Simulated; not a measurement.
## Run report: Pt, single-point calculation

System: Pt (2 atoms in the cell).
Method: DFT, PBEsol, plane waves, PAW, no spin polarisation.

The structure derives from an entry of the Crystallography Open Database. Figures and captions count atoms from 1; the log counts them from 0 in places.

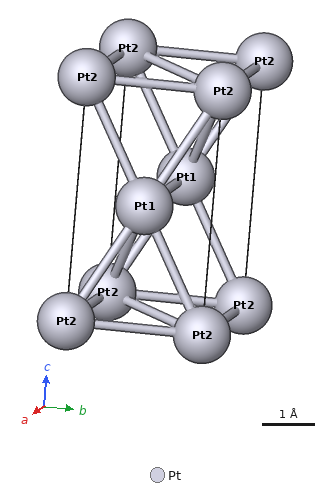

Fig. 1: The structure (ball-and-stick view of the reduced cell, seen slightly off an axis; atoms are numbered from 1 in the order of the input). An atom can appear more than once, as a periodic image. Near neighbours in the periodic cell (some may lie outside the picture): Pt has 12 Pt at 2.77 Å.

Input file:
```yaml
crystal:
  lattice:
    - [0.0002326136, -1.9573675993, -1.9574357899]
    - [-1.9572598637, 0.0002654528, -1.9574686292]
    - [1.9649868647, 1.965193118, -3.9229297121]
  atoms:
    - { symbol: Pt, position: [0.5000036117, 0.5000005819, 0.5000015488] }
    - { symbol: Pt, position: [-3.6117e-06, -5.819e-07, -1.5488e-06] }
basis:
  ecutwfc: 420
kpoints:
  mp_grid: { grid: [12, 12, 14] }
hamiltonian:
  xc: pbesol
scf:
  occupations: { method: gaussian, width: 0.15 }
  initial_density: { chi_scale: 0.1 }
output:
  forces: true
  eigenvalues: true
  stress: true
```

Launched with:
```bash
dft run input.yaml --threads 2 --pin off --max-ram 5120MiB --backend cpu --events-out ev --progress --plain --runs-dir out
```

Log:
```
Warning: the atoms were moved onto the symmetric positions of the space group found under crystal.symmetry.tolerance 1.0e-5 (fractional; no operation is sought that the atoms, as they stand in a round, miss by more than twice it, and no atom is moved by as much as it), and the run uses the moved positions. Before a round's move an operation carried an atom to 2.99e-5 Å from where it should land, the largest such distance. Atom 0 (counting from 0) moved farthest, by 1.50e-5 Å; the longest move in fractions of the cell, of whichever atom, is 0.39 of the tolerance, in 1 round. To run the atoms as typed, lower crystal.symmetry.tolerance until the operations that they miss are no longer found, or set crystal.symmetry.detect: false (a key that needs symmetry detection or time reversal refuses this as the deck is read). The positions used, in the order of the run's atom list: position: [0.5, 0.5, 0.5]; position: [-3.86403725043203e-17, -3.705737380502042e-17, 2.8549457245443007e-17];
Engine: dft, aarch64-unknown-linux-gnu
Pseudopotentials: kind: paw
Pseudopotential: Pt, paw, valence charge 18, recommended cutoff 420 eV (normal), Pt.paw
Functional definition: PBEsol
  exchange = pbesol_x
  correlation = pbesol_c
Crystal: 2 atoms, lattice volume = 30.089 Å³
Basis set: ecut = 420 eV, 591 PW (Γ), exchange–correlation on 40×40×72 points (8 copies of the dense FFT grid, shifted against one another)
Bands: 22, of which v1, the nominal top of the filled ones, is band 18 counted from 1 (17 counted from 0)
Symmetry: 4 space group operations
Space group: P-1 (ITA 2), of the structure as read, at distance tolerance 3.1e-5 Å
k-points: 1012 of 2016
Non-local potential: Pt, projectors of the file, l = 0: 3, l = 1: 2, l = 2: 2, l = 3: 1
PAW form: soft (Blöchl's): semilocal exchange-correlation on the pseudo side does not see the compensation charge
PAW frozen core: Pt, regenerated for the run's functional, and the local potential with it (the file was generated under x = pbe(κ = 0.804, μ = 0.2195149727645171), c = pbe(β = 0.06672455060314922))
PAW one-centre angular grid: Pt, 590 points (default); XC on 64 Gauss nodes
Initial density: superposition of atomic densities (chi_scale 0.1, normalization cell)
Initial wavefunctions: pseudopotential atomic-orbital guess
Functional: x = pbesol(κ = 0.804, μ = 0.12345679012345678), c = pbesol(β = 0.046)
SCF iter   1: F=—  HF=-24768.493764 eV  |F-HF|=—  |Δ(HF+E_count)|=         —  Δρ=9.40e-2  dr2=2.51e0  ethr=3.10e-3  ⟨swp⟩=4.3  Hψ=82285  notcnv=0
preconditioner: auto → Kerker (q_TF=auto, 2.811 Å⁻¹)  [metal: Δε(μ)=0.001 eV  Ē_g=9.413 eV  σ=0.150 eV  W_gap=0.00  n_scr=16 (ndim 8)  ℏωp=30.3 eV  f_vac=0.000  D(μ)=3.37/eV (n_scr^D=36)]
SCF iter   2: F=—  HF=-24767.875235 eV  |F-HF|=—  |Δ(HF+E_count)|=   6.19e-1  Δρ=4.91e-2  dr2=6.71e-1  ethr=3.10e-3  ⟨swp⟩=2.8  Hψ=43263  notcnv=0
SCF iter   3: F=—  HF=-24767.663374 eV  |F-HF|=—  |Δ(HF+E_count)|=   2.12e-1  Δρ=7.09e-3  dr2=7.01e-3  ethr=1.86e-3  ⟨swp⟩=2.0  Hψ=35985  notcnv=0
SCF iter   4: F=—  HF=-24767.663828 eV  |F-HF|=—  |Δ(HF+E_count)|=   4.55e-4  Δρ=9.98e-4  dr2=2.91e-4  ethr=1.95e-5  ⟨swp⟩=1.0  Hψ=30295  notcnv=0
SCF iter   5: F=—  HF=-24767.663828 eV  |F-HF|=—  |Δ(HF+E_count)|=   5.77e-7  Δρ=2.73e-4  dr2=1.39e-5  ethr=8.09e-7  ⟨swp⟩=2.2  Hψ=33637  notcnv=0
SCF iter   6: F=—  HF=-24767.663825 eV  |F-HF|=—  |Δ(HF+E_count)|=   2.24e-6  Δρ=4.84e-5  dr2=5.49e-7  ethr=3.85e-8  ⟨swp⟩=1.1  Hψ=22379  notcnv=0
SCF iter   7: F=-24767.663825 eV  HF=-24767.663825 eV  |F-HF|=6.37e-10  |Δ(HF+E_count)|=   2.55e-8  Δρ=8.69e-6  dr2=1.29e-8  ethr=2.78e-10  ⟨swp⟩=4.2  Hψ=75601  notcnv=0
SCF 1 converged in 7 iterations: F = -24767.663825 eV  dr2 = 1.29e-8
  greatest PAW one-centre occupation: 1.000 electrons in one spin orbital (limit 2), on the Pt atom at site 1 (counted from 0), in its partial waves of l = 0
SCF converged after 7 iterations
Free energy (F): -24767.663825 eV
Harris-Foulkes:  -24767.663825 eV  (|F-HF|=6.37e-10)
Internal energy: -24767.624011 eV  (E = F + TS)
E sigma→0 (E₀):  -24767.643918 eV
Entropy (-TS):   -0.039814 eV (-19.907 meV/atom)
Fermi energy:    23.316582 eV
--- Per-component energies (eV) ---
  E_band       = -261.178726
  E_kinetic    = 1276.177161
  E_local      = -2920.120355  (includes V_loc(G=0)·N_el)
  E_nonlocal   = 405.902871
  E_hartree    = 1081.987830
  E_xc         = -520.958658
  E_vxc        = -605.192834  (∫ρ·V_xc dr)
  E_paw        = -18632.636225  (= ΣΔE_a)
  E_vpaw       = -581.920555  (= ΣTr[D̂ρ^β])
  E_aug_tail   = 0.000399  (compensation charges beyond the density's cutoff)
  E_ewald      = -5458.550997
  E_core_change = 0.573962  (= ΣΔE_core)
  E_smearing   = -0.039814  (= −TS)
  E_closure    = 0.000000  (closes the sum)
  Σ components = -24767.663825   (vs F -24767.663825, Δ=0.00e0)
--- Forces (eV/Å), atoms counted from 1 ---
  atom   1  Pt     0.00000000     0.00000000     0.00000000
  atom   2  Pt     0.00000000     0.00000000     0.00000000
  max |Σ_I F_I| component: 2.52e-29 eV/Å
--- Stress (GPa, compression-positive) ---
       -0.018405       0.000216      -0.000542
        0.000216      -0.025444       0.001991
       -0.000542       0.001991       0.016637
  P = ⅓ Tr σ = -0.0091 GPa (-0.091 kbar)
--- Band table (eV; the first three rows and the last of 1012) ---
  k-point 0: bands = ["-75.2561", "-75.2229", "-29.6734", "-29.2762", "-29.2752", "-29.2074", "-29.2065", "-29.1979", "12.9717", "15.8861", "19.4137", "19.4160", "19.4530", "19.4856", "19.4868", "21.6678", "21.6693", "22.7118", "23.3497", "23.3510", "29.0989", "37.4416"]
  k-point 1: bands = ["-75.2557", "-75.2234", "-29.6675", "-29.2754", "-29.2743", "-29.2083", "-29.2074", "-29.2040", "13.0234", "15.8861", "19.4275", "19.4296", "19.4298", "19.5062", "19.5074", "21.6561", "21.6576", "22.4663", "23.3009", "23.3022", "29.4204", "37.4986"]
  k-point 2: bands = ["-75.2545", "-75.2246", "-29.6504", "-29.2728", "-29.2718", "-29.2220", "-29.2109", "-29.2100", "13.1768", "15.8814", "19.3635", "19.4679", "19.4702", "19.5648", "19.5661", "21.6251", "21.6265", "21.8580", "23.1605", "23.1616", "30.2574", "37.6691"]
  k-point 1011: bands = ["-75.2168", "-75.2168", "-29.6105", "-29.6105", "-29.3905", "-29.3905", "-29.3326", "-29.3326", "16.9654", "16.9654", "18.1450", "18.1450", "19.7300", "19.7300", "21.1013", "21.1013", "23.4938", "23.4938", "26.3361", "26.3361", "30.6625", "30.6625"]
```

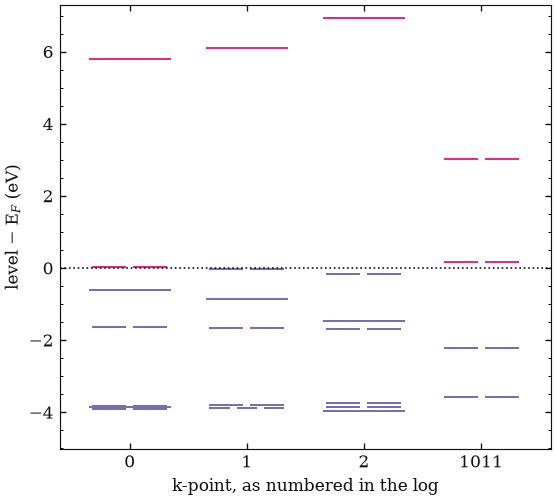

Fig. 2: Kohn–Sham levels near the Fermi level (dotted) at the few k-points that the log prints; levels within 0.02 eV of each other stand side by side. The system is metallic on the full mesh.

Results in brief:

- outcome: converged
- space group (tolerance 0.01 Å): Fm-3m (225)
- electrons treated: 36
- free energy: −24767.6638 eV
- Fermi energy: 23.317 eV
- gap on the k-point mesh: none (metallic)
- pressure: −0.01 GPa
- largest force (length of the vector): under 0.001 eV/Å
- hardware: 2 threads of Arm Neoverse V2, 24 GiB of memory available, shared host
- wall time: 12 s (CPU time 24 s)
- peak memory: 0.71 GiB

Settings chosen away from the usual ones: scf.initial_density.chi_scale set to 0.1. The program warns: the structure was made exactly symmetric. Spin–orbit coupling is left out, which matters for Pt.
